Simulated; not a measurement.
**One crystal, many levels of theory: SrTiO3 (I4/mcm)**

Aim: the gap of SrTiO3 (I4/mcm) at several levels of theory on one structure, with the time that each takes.

Calculated with an electronic-structure code; density functionals, hybrids and G0W0, plane waves, PAW.

In doubt: the elements are of a kind flagged for part-filled d or f shells, though by formal charges that shell is empty here, so the flag may not apply.

**1. Set-up**

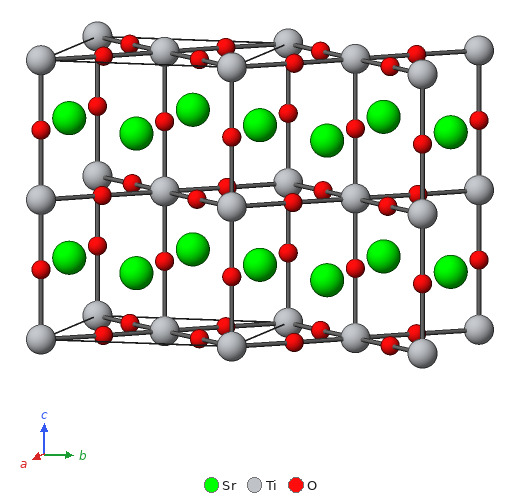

Start, viewed slightly off an axis; strontium green, titanium light grey, oxygen red. 1×2×1 cells are drawn. This picture shows the conventional cell, with its axes. Some periodic images of atoms are drawn too.

The cell and positions come from the Crystallography Open Database and are kept as given unless a step says otherwise.

The logs state that the PAW files were generated under PBE.

**2. PBE on the 6×6×6 mesh**

Levels along a band path and on the mesh show where this functional puts the band edges.

This step: DFT, PBE, plane waves, PAW; PAW set soft_1.

Input file input.yaml:

```yaml
crystal:
  lattice:
    - [-2.7555, 2.7555, 3.898]
    - [2.7555, -2.7555, 3.898]
    - [2.7555, 2.7555, -3.898]
  atoms:
    - { symbol: Sr, position: [0.75, 0.25, 0.5] }
    - { symbol: Sr, position: [0.25, 0.75, 0.5] }
    - { symbol: Ti, position: [0.0, 0.0, 0.0] }
    - { symbol: Ti, position: [0.5, 0.5, 0.0] }
    - { symbol: O, position: [0.25, 0.25, 0.0] }
    - { symbol: O, position: [0.75, 0.75, 0.0] }
    - { symbol: O, position: [0.7451, 0.2451, 0.9902] }
    - { symbol: O, position: [0.2451, 0.2549, 0.5] }
    - { symbol: O, position: [0.2549, 0.7549, 0.0098] }
    - { symbol: O, position: [0.7549, 0.7451, 0.5] }
kpoints:
  mp_grid: { grid: [6, 6, 6] }
  band_path:
    path:
      - [[0.0, 0.0, 0.0], [0.0, 0.0, 0.5], [0.25, 0.25, 0.25], [0.0, 0.5, 0.0], [0.0, 0.0, 0.0], [0.5, 0.5, -0.5], [0.37492725, 0.62507275, -0.37492725]]
      - [[-0.37492725, 0.37492725, 0.37492725], [0.0, 0.0, 0.0]]
      - [[0.0, 0.0, 0.5], [-0.24985449, 0.24985449, 0.5]]
      - [[0.5, 0.5, -0.24985449], [0.5, 0.5, -0.5]]
    npoints: 10
hamiltonian:
  xc: pbe
  pseudopotentials: { kind: paw, paw: { folder: soft_1 } }
scf:
  occupations: { method: fermi_dirac, width: 0.02 }
  n_extra_bands: 7
output:
  eigenvalues: true
  forces: true
  stress: true
  write_density: true
  write_potential: true
  elf: true
  volumetric_format: npy
```

Command:

```sh
dft run input.yaml --threads 4 --pin off --max-ram 138240MiB --backend cuda --events-out ev --progress --plain --runs-dir out --devices 1 --max-vram 26GiB
```

Numbers of over 12 decimals in the logs are rounded to 6 here.

What it wrote:

```text
scf.n_extra_bands = 7 over 40 filled bands (N_el = 80.0): the run solves 47 bands
GPUs: using 1 of 1 available (devices: 1).
Engine: dft, x86_64-unknown-linux-gnu
Pseudopotentials: kind: paw
Pseudopotential: Sr, paw, valence charge 10, recommended cutoff 420 eV (normal), soft_1/Sr.paw
Pseudopotential: Ti, paw, valence charge 12, recommended cutoff 420 eV (normal), soft_1/Ti.paw
Pseudopotential: O, paw, valence charge 6, recommended cutoff 420 eV (normal), soft_1/O.paw
Functional definition: PBE
  parameter kappa = 0.804
  parameter beta = 0.066725
  exchange = pbe_x(kappa = kappa, mu = beta*pi^2/3)
  correlation = pbe_c(beta = beta)
device memory: the entry about to start is reckoned to put 2.5 GiB on a device that reports 67.8 GiB free (of which the cap on the GPU budget leaves the run 26.0 GiB)
GPU FFT provider: cuFFT
GPU libraries: cuBLAS 13.8.2, cuFFT 12.4.0, cuSOLVER 12.3.4
Crystal: 10 atoms, lattice volume = 118.387 Å³
Basis set: ecut = 420 eV, 2277 PW (Γ), exchange–correlation on 80×80×80 points (8 copies of the dense FFT grid, shifted against one another)
Bands: 47, of which v1, the nominal top of the filled ones, is band 40 counted from 1 (39 counted from 0)
Symmetry: 16 space group operations
Space group: I4/mcm (ITA 140), of the structure as read, at distance tolerance 4.9e-5 Å
k-points: 30 of 216
Non-local potential: Sr, projectors of the file, l = 0: 3, l = 1: 2, l = 2: 2
Non-local potential: Ti, projectors of the file, l = 0: 3, l = 1: 2, l = 2: 3, l = 3: 1
Non-local potential: O, projectors of the file, l = 0: 2, l = 1: 2, l = 2: 1
PAW form: soft (Blöchl's): semilocal exchange-correlation on the pseudo side does not see the compensation charge
PAW one-centre angular grid: Sr, 110 points (default); XC on 64 Gauss nodes
PAW one-centre angular grid: Ti, 590 points (default); XC on 64 Gauss nodes
PAW one-centre angular grid: O, 110 points (default); XC on 64 Gauss nodes
Initial density: superposition of atomic densities (chi_scale 0.1, normalization cell, long waves kept (reshape's long-wave potential 0.00 eV rms))
Initial wavefunctions: pseudopotential atomic-orbital guess
GPU buffer pool allocated for 64000 grid points (all kernels)
GPU transforms: local potential and band sums: pruned to the plane-wave sphere, on 40×40×40
Functional: x = pbe(κ = 0.804, μ = 0.219515), c = pbe(β = 0.066725)
SCF iter   1: F=—  HF=-15509.245385 eV  |F-HF|=—  |Δ(HF+E_count)|=         —  Δρ=4.98e-2  dr2=2.84e0  ethr=3.10e-3  ⟨swp⟩=15.2  Hψ=7557  notcnv=0
preconditioner: auto → Resta (q_TF=auto, 2.556 Å⁻¹)  ε∞=5.7  [insulator: Δε(μ)=2.242 eV  Ē_g=12.169 eV  σ=0.020 eV  W_gap=1.00  n_scr=26 (ndim 8)  ℏωp=26.4 eV  f_vac=0.000  D(μ)=0.00/eV (n_scr^D=0)  ε∞_Penn≈5.7]
SCF iter   2: F=—  HF=-15509.037952 eV  |F-HF|=—  |Δ(HF+E_count)|=   2.07e-1  Δρ=2.88e-2  dr2=1.07e0  ethr=3.10e-3  ⟨swp⟩=2.4  Hψ=1872  notcnv=0  defer=30
SCF iter   3: F=—  HF=-15508.963622 eV  |F-HF|=—  |Δ(HF+E_count)|=   7.43e-2  Δρ=6.73e-3  dr2=2.80e-2  ethr=1.33e-3  ⟨swp⟩=3.0  Hψ=2897  notcnv=0  defer=30
SCF iter   4: F=—  HF=-15508.973436 eV  |F-HF|=—  |Δ(HF+E_count)|=   9.81e-3  Δρ=2.73e-3  dr2=5.98e-3  ethr=3.50e-5  ⟨swp⟩=2.9  Hψ=2540  notcnv=0  defer=30
SCF iter   5: F=—  HF=-15508.976120 eV  |F-HF|=—  |Δ(HF+E_count)|=   2.68e-3  Δρ=4.02e-4  dr2=1.68e-4  ethr=7.47e-6  ⟨swp⟩=2.2  Hψ=2537  notcnv=0  defer=30
SCF iter   6: F=—  HF=-15508.976304 eV  |F-HF|=—  |Δ(HF+E_count)|=   1.84e-4  Δρ=1.36e-4  dr2=2.77e-5  ethr=2.10e-7  ⟨swp⟩=2.0  Hψ=2527  notcnv=0  defer=30
SCF iter   7: F=—  HF=-15508.976152 eV  |F-HF|=—  |Δ(HF+E_count)|=   1.51e-4  Δρ=2.77e-5  dr2=9.08e-7  ethr=3.46e-8  ⟨swp⟩=2.2  Hψ=2129  notcnv=0  defer=30
SCF iter   8: F=-15508.976153 eV  HF=-15508.976153 eV  |F-HF|=9.14e-9  |Δ(HF+E_count)|=   6.32e-7  Δρ=8.28e-6  dr2=8.18e-8  ethr=1.25e-10  ⟨swp⟩=17.3  Hψ=12295  notcnv=0
SCF 1 converged in 8 iterations: F = -15508.976153 eV  dr2 = 8.18e-8
[...]
device memory: the entry about to start is reckoned to put 6.4 GiB on a device that reports 71.3 GiB free (of which the cap on the GPU budget leaves the run 26.0 GiB)
NSCF: frozen V_eff on 94 k-points, pencils in batches of 32, up to order 208
SCF converged after 8 iterations
Free energy (F): -15508.976153 eV
Harris-Foulkes:  -15508.976153 eV  (|F-HF|=9.14e-9)
Internal energy: -15508.976153 eV  (E = F + TS)
E sigma→0 (E₀):  -15508.976153 eV
Fermi energy:    10.999245 eV
--- Per-component energies (eV) ---
  E_band       = -405.000126
  E_kinetic    = 2045.841311
  E_local      = -4895.700629  (includes V_loc(G=0)·N_el)
  E_nonlocal   = 894.337302
  E_hartree    = 1698.619202
  E_xc         = -1021.389815
  E_vxc        = -1162.193415  (∫ρ·V_xc dr)
  E_paw        = -8436.224425  (= ΣΔE_a)
  E_vpaw       = -684.518524  (= ΣTr[D̂ρ^β])
  E_aug_tail   = 0.004540  (compensation charges beyond the density's cutoff)
  E_ewald      = -5794.463639
  E_smearing   = -0.000000  (= −TS)
  E_closure    = -0.000000  (closes the sum)
  Σ components = -15508.976153   (vs F -15508.976153, Δ=0.00e0)
--- Forces (eV/Å), atoms counted from 1 ---
  atom   1  Sr    -0.00000000     0.00000000     0.00000000
  atom   2  Sr     0.00000000    -0.00000000     0.00000000
  atom   3  Ti    -0.00000000    -0.00000000     0.00000000
  atom   4  Ti    -0.00000000     0.00000000     0.00000000
  atom   5  O      0.00000000     0.00000000     0.00000000
  atom   6  O      0.00000000     0.00000000     0.00000000
  atom   7  O     -0.01132502    -0.01132502     0.00000000
  atom   8  O      0.01132502    -0.01132502     0.00000000
  atom   9  O      0.01132502     0.01132502     0.00000000
  atom  10  O     -0.01132502     0.01132502     0.00000000
  max |Σ_I F_I| component: 3.47e-18 eV/Å
--- Stress (GPa, compression-positive) ---
        5.473285       0.000000       0.000000
        0.000000       5.473285       0.000000
       -0.000000       0.000000       5.462190
  P = ⅓ Tr σ = 5.4696 GPa (54.696 kbar)
--- Band table (eV; the first three rows and the last of 30) ---
  k-point 0: bands = [... 36 lower, 9.7108, 10.0363, 10.0423, 10.0423, 11.9504, 11.9504, 11.9512, 14.4121, ... 3 higher]
  k-point 1: bands = [... 36 lower, 9.5607, 9.7190, 9.7202, 10.0210, 11.9904, 12.5250, 12.5262, 14.3396, ... 3 higher]
  k-point 2: bands = [... 36 lower, 8.9884, 9.3938, 9.3938, 9.9781, 12.0737, 13.4598, 13.4605, 14.0223, ... 3 higher]
  k-point 29: bands = [... 36 lower, 8.4865, 9.3339, 9.3339, 9.9557, 12.1186, 13.8659, 13.8659, 13.9112, ... 3 higher]
```

It took 7.3 s on 1 × NVIDIA H100 80GB HBM3 (shared by 3 runs) with 4 threads of AMD EPYC 7R13 (Zen 3), shared host; peak memory 0.99 GiB; 5.4 s of CPU time.

Numbers from this step:

| Item | Value |
| --- | --- |
| pressure | 5.470 GPa |
| filled bands | 40 |
| gap | 1.908 eV |
| valence top at | Γ |
| conduction bottom at | Γ |
| least direct gap | 1.908 eV |

Over mesh and path the gap is 1.908 eV, direct, at k = Γ. The pressure in this cell is 5 GPa; the cell is kept.

**3. PBE+SOC on the 6×6×6 mesh**

This run has two-component orbitals with spin-orbit coupling.

This step: DFT, PBE with spin-orbit coupling, plane waves, PAW; PAW set soft_1.

Input file input.yaml:

```yaml
crystal:
  lattice:
    - [-2.7555, 2.7555, 3.898]
    - [2.7555, -2.7555, 3.898]
    - [2.7555, 2.7555, -3.898]
  atoms:
    - { symbol: Sr, position: [0.75, 0.25, 0.5] }
    - { symbol: Sr, position: [0.25, 0.75, 0.5] }
    - { symbol: Ti, position: [0.0, 0.0, 0.0] }
    - { symbol: Ti, position: [0.5, 0.5, 0.0] }
    - { symbol: O, position: [0.25, 0.25, 0.0] }
    - { symbol: O, position: [0.75, 0.75, 0.0] }
    - { symbol: O, position: [0.7451, 0.2451, 0.9902] }
    - { symbol: O, position: [0.2451, 0.2549, 0.5] }
    - { symbol: O, position: [0.2549, 0.7549, 0.0098] }
    - { symbol: O, position: [0.7549, 0.7451, 0.5] }
kpoints:
  mp_grid: { grid: [6, 6, 6] }
  band_path:
    path:
      - [0.0, 0.0, 0.0]
      - [0.0, 0.0, 0.5]
      - [0.25, 0.25, 0.25]
      - [0.0, 0.5, 0.0]
      - [0.5, 0.5, -0.5]
      - [0.37492725, 0.62507275, -0.37492725]
      - [-0.37492725, 0.37492725, 0.37492725]
      - [-0.24985449, 0.24985449, 0.5]
    npoints: 1
hamiltonian:
  xc: pbe
  pseudopotentials: { kind: paw_fr, paw: { folder: soft_1 } }
scf:
  occupations: { method: fixed }
  n_extra_bands: 14
magnetization:
  noncollinear: true
  spin_orbit: true
output:
  eigenvalues: true
  forces: true
  stress: true
```

What it wrote:

```text
[...]
GPUs: using 1 of 1 available (devices: 1).
[...]
non-collinear run that drives no moment, with spin-orbit: no starting moment large enough to seed its density (crystal.atoms[].spin), no starting occupations that ask for one, no magnetisation constraint and no magnetic field, so the semilocal B_xc is pinned to zero
[...]
GPU FFT provider: cuFFT
GPU libraries: cuBLAS 13.8.2, cuFFT 12.4.0, cuSOLVER 12.3.4
Crystal: 10 atoms, lattice volume = 118.387 Å³
Basis set: ecut = 420 eV, 2277 PW (Γ), exchange–correlation on 80×80×80 points (8 copies of the dense FFT grid, shifted against one another)
Bands: 94, of which v1, the nominal top of the filled ones, is band 80 counted from 1 (79 counted from 0)
Symmetry: 16 space group operations + 16 with time reversal
[...]
k-points: 30 of 216
[...]
atom   6  O      0.00000000     0.00000000     0.00000000
  atom   7  O     -0.01133650    -0.01133650     0.00000000
  atom   8  O      0.01133650    -0.01133650     0.00000000
  atom   9  O      0.01133650     0.01133650    -0.00000000
  atom  10  O     -0.01133650     0.01133650    -0.00000000
  max |Σ_I F_I| component: 1.73e-18 eV/Å
--- Stress (GPa, compression-positive) ---
        5.474507       0.000000      -0.000000
        0.000000       5.474507       0.000000
       -0.000000      -0.000000       5.463156
  P = ⅓ Tr σ = 5.4707 GPa (54.707 kbar)
--- Band table (eV; the first three rows and the last of 30) ---
  k-point 0: bands = [... 76 lower, 10.0410, 10.0410, 10.0446, 10.0446, 11.9372, 11.9372, 11.9377, 11.9377, ... 10 higher]
  k-point 1: bands = [... 76 lower, 9.7216, 9.7216, 10.0172, 10.0172, 11.9864, 11.9864, 12.5117, 12.5117, ... 10 higher]
  k-point 2: bands = [... 76 lower, 9.4090, 9.4090, 9.9741, 9.9741, 12.0699, 12.0699, 13.4446, 13.4446, ... 10 higher]
  k-point 29: bands = [... 76 lower, 9.3484, 9.3484, 9.9518, 9.9518, 12.1148, 12.1148, 13.8505, 13.8505, ... 10 higher]
[key lines of the parts left out:]
SCF converged after 10 iterations
Magnetization: |M| = 0.0000 μB,  M = (+0.0000, +0.0000, +0.0000) μB
Free energy (F): -15510.347155 eV
Fermi energy:    10.044557 eV
```

Run time: 8.7 s. Hardware: 1 × NVIDIA H100 80GB HBM3 (shared by 3 runs) with 4 threads; peak memory 1.1 GiB; 12 s of CPU time.

Numbers from this step:

| Quantity | Value |
| --- | --- |
| pressure | 5.471 GPa |
| gap | 1.893 eV |
| valence top at | Γ |
| conduction bottom at | Γ |
| least direct gap | 1.893 eV |

Over mesh and listed points the gap is 1.893 eV, direct, at k = Γ. The pressure in this cell is 5 GPa; the cell is kept. PBE+SOC against PBE: 1.893 − 1.908 = −0.015 eV, with the same mesh, set of files (read in its fully relativistic form for the spin-orbit run) and cutoff, and both edges at the same k points. The spin-orbit run sees mesh and listed points alone, so its gap is an upper bound: the coupling can move an edge off these points, and the change over the zone, its sign included where it is small, is not known.

**4. HSE06 on the 4×4×4 mesh**

HSE06 mixes in a quarter of exact exchange at short range.

This step: DFT, HSE06, plane waves, PAW; PAW set soft_1.

Edit input.yaml of step 3 so:

```diff
@@ -17,3 +17,3 @@
 kpoints:
-  mp_grid: { grid: [6, 6, 6] }
+  mp_grid: { grid: [4, 4, 4] }
   band_path:
@@ -30,13 +30,12 @@
 hamiltonian:
-  xc: pbe
-  pseudopotentials: { kind: paw_fr, paw: { folder: soft_1 } }
+  xc: hse06
+  pseudopotentials: { kind: paw, paw: { folder: soft_1 } }
 scf:
   occupations: { method: fixed }
-  n_extra_bands: 14
-magnetization:
-  noncollinear: true
-  spin_orbit: true
+  n_extra_bands: 7
 output:
   eigenvalues: true
-  forces: true
-  stress: true
+  write_density: true
+  write_potential: true
+  elf: true
+  volumetric_format: npy
```

What it wrote:

```text
[...]
GPUs: using 1 of 1 available (devices: 1).
[...]
davidson cushion auto → on  (no smearing: the cushion is to keep the highest requested band from converging to the state above it; pin scf.eigensolver.cushion to override)
[...]
GPU FFT provider: cuFFT
GPU libraries: cuBLAS 13.8.2, cuFFT 12.4.0, cuSOLVER 12.3.4
Crystal: 10 atoms, lattice volume = 118.387 Å³
Basis set: ecut = 420 eV, 2277 PW (Γ)
[...]
Fermi energy:    9.015944 eV
[...]
--- Band table (eV; the first three rows and the last of 13) ---
  k-point 0: bands = [... 36 lower, 8.6566, 9.0095, 9.0159, 9.0159, 12.3794, 12.3794, 12.3805, 14.8186, ... 3 higher]
  k-point 1: bands = [... 36 lower, 8.3056, 8.3918, 8.3920, 8.9732, 12.4703, 13.5134, 13.5146, 14.8074, ... 3 higher]
  k-point 2: bands = [... 36 lower, 7.3316, 8.2348, 8.2351, 8.9305, 12.5661, 14.5084, 14.5095, 14.5217, ... 3 higher]
  k-point 12: bands = [... 36 lower, 7.3259, 8.2374, 8.2374, 8.9294, 12.5677, 14.4912, 14.4912, 14.5483, ... 3 higher]
[key lines of the parts left out:]
Free energy (F): -15512.444597 eV
```

Elapsed: 20 s, on 1 × NVIDIA H100 80GB HBM3 (shared by 3 runs) with 4 threads; peak memory 1.4 GiB.

This step gave:

| Quantity | Value |
| --- | --- |
| gap | 3.363 eV |
| valence top at | Γ |
| conduction bottom at | Γ |
| least direct gap | 3.363 eV |
| exact-exchange fraction | 0.25 |

Over mesh and listed points the gap is 3.363 eV, direct, at k = Γ. HSE06 against PBE: 3.363 − 1.908 = +1.455 eV. The runs also differ in mesh (6×6×6 and 4×4×4), so how much of this comes from the functional alone is not known.

**5. HSE06+SOC on the 4×4×4 mesh**

This step: DFT, HSE06 with spin-orbit coupling, plane waves, PAW; PAW set soft_1.

Edit input.yaml of step 4 so:

```diff
@@ -31,11 +31,10 @@
   xc: hse06
-  pseudopotentials: { kind: paw, paw: { folder: soft_1 } }
+  pseudopotentials: { kind: paw_fr, paw: { folder: soft_1 } }
 scf:
   occupations: { method: fixed }
-  n_extra_bands: 7
+  n_extra_bands: 14
+magnetization:
+  noncollinear: true
+  spin_orbit: true
 output:
   eigenvalues: true
-  write_density: true
-  write_potential: true
-  elf: true
-  volumetric_format: npy
```

What it wrote:

```text
[...]
GPUs: using 1 of 1 available (devices: 1).
[...]
GPU FFT provider: cuFFT
GPU libraries: cuBLAS 13.8.2, cuFFT 12.4.0, cuSOLVER 12.3.4
Crystal: 10 atoms, lattice volume = 118.387 Å³
Basis set: ecut = 420 eV, 2277 PW (Γ)
Bands: 94, of which v1, the nominal top of the filled ones, is band 80 counted from 1 (79 counted from 0)
Symmetry: 16 space group operations + 16 with time reversal
[...]
--- Band table (eV; the first three rows and the last of 13) ---
  k-point 0: bands = [... 76 lower, 9.0155, 9.0155, 9.0194, 9.0194, 12.3666, 12.3666, 12.3673, 12.3673, ... 10 higher]
  k-point 1: bands = [... 76 lower, 8.4119, 8.4119, 8.9696, 8.9696, 12.4666, 12.4666, 13.4995, 13.4995, ... 10 higher]
  k-point 2: bands = [... 76 lower, 8.2526, 8.2526, 8.9268, 8.9268, 12.5625, 12.5625, 14.4925, 14.4925, ... 10 higher]
  k-point 12: bands = [... 76 lower, 8.2550, 8.2550, 8.9256, 8.9256, 12.5641, 12.5641, 14.4758, 14.4758, ... 10 higher]
[key lines of the parts left out:]
Magnetization: |M| = 0.0000 μB,  M = (+0.0000, +0.0000, +0.0000) μB
Free energy (F): -15510.466219 eV
Fermi energy:    9.019401 eV
```

Wall time 82 s (1 × NVIDIA H100 80GB HBM3 (shared by 3 runs) with 4 threads); peak memory 2.9 GiB.

This step gave:

```
gap                     : 3.347 eV
valence top at          : Γ
conduction bottom at    : Γ
least direct gap        : 3.347 eV
exact-exchange fraction : 0.25
```

Over mesh and listed points the gap is 3.347 eV, direct, at k = Γ. HSE06+SOC against HSE06: 3.347 − 3.363 = −0.016 eV, with the same mesh, set of files (read in its fully relativistic form for the spin-orbit run) and cutoff, and both edges at the same k points. The spin-orbit run sees mesh and listed points alone, so its gap is an upper bound: the coupling can move an edge off these points, and the change over the zone, its sign included where it is small, is not known.

(Part 1 of 2 ends here.)

[Paths, hosts, dates, memory and timing lines, banners, echoed tables and standing remarks are left out of the program output.]

[Logs are printed without paths, hosts, clocks, repeated set-up lines and the standing remarks that a program may print on its own settings, such as how far it seeks lower states.]

[Runs of the session that timed out or met a known fault of the program may be left out.]

[Cells called generated may have been cut or substituted from an entry of the Crystallography Open Database or the Materials Project.]

[Hosts, paths, dates, database ids (printed as entryN), source tags and the programs' standing remarks are cut or masked in the printed files.]

[Where an RPA ε∞ is given, it is that of the G0W0 mesh and is not shown converged in it. Names of k-points follow the symmetry that the program found, which can be lower than the space group named. Band edges on a path are those of the sampled points; other points can move an edge, and change direct to indirect where valleys lie close.]

[Hybrid gaps are those of their k-mesh and are not shown converged in it.]
